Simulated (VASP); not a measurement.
# Electronic density of states of WS₂

Tungstenite (WS₂) in the hexagonal space group P6₃/mmc, with a = 3.149 Å and c = 12.115 Å. A PBE-D3(BJ) calculation by VASP (10 × 10 × 3 k-points). The cell was relaxed with PBE-D3(BJ). Zero is the top of the valence band.

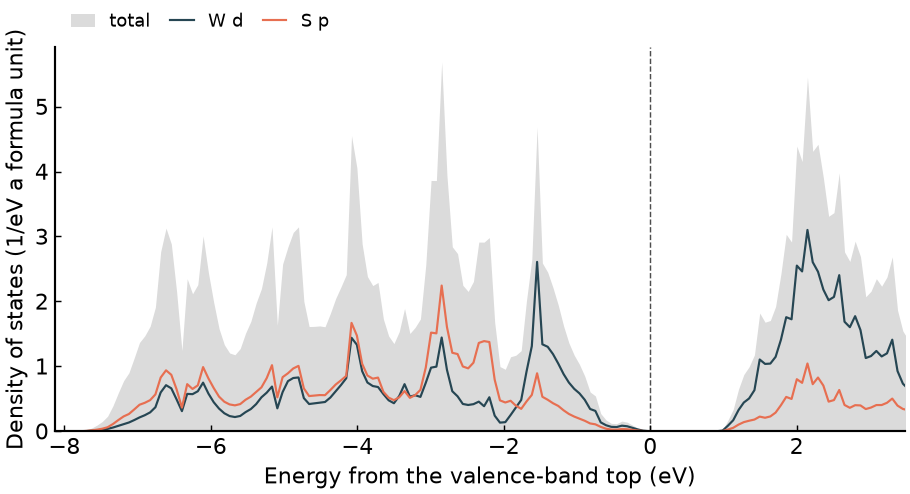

## Questions

1. How wide is the gap?
2. Which orbitals make up the uppermost eV of the valence band?
3. What makes up the first eV above the gap?

## Answers

1. 0.97 eV on this mesh, 0.90 eV along a band path.
2. Mostly W d (about 55 %), then S p (20 %).
3. Mostly W d (about 60 %), then S p (15 %).

Gaps from PBE tend to be too small. The curves by orbital and the shares of the total count only what lies inside spheres round the atoms; the rest lies between them. Spin–orbit coupling is left out.

The run (VASP, SCF and DOS, PBE+D3(BJ), WS2, 6 atoms, k-mesh 10×10×3, cutoff 400 eV) took 14 s on 4 MPI ranks of Intel Xeon 6975P-C (Granite Rapids), shared host.
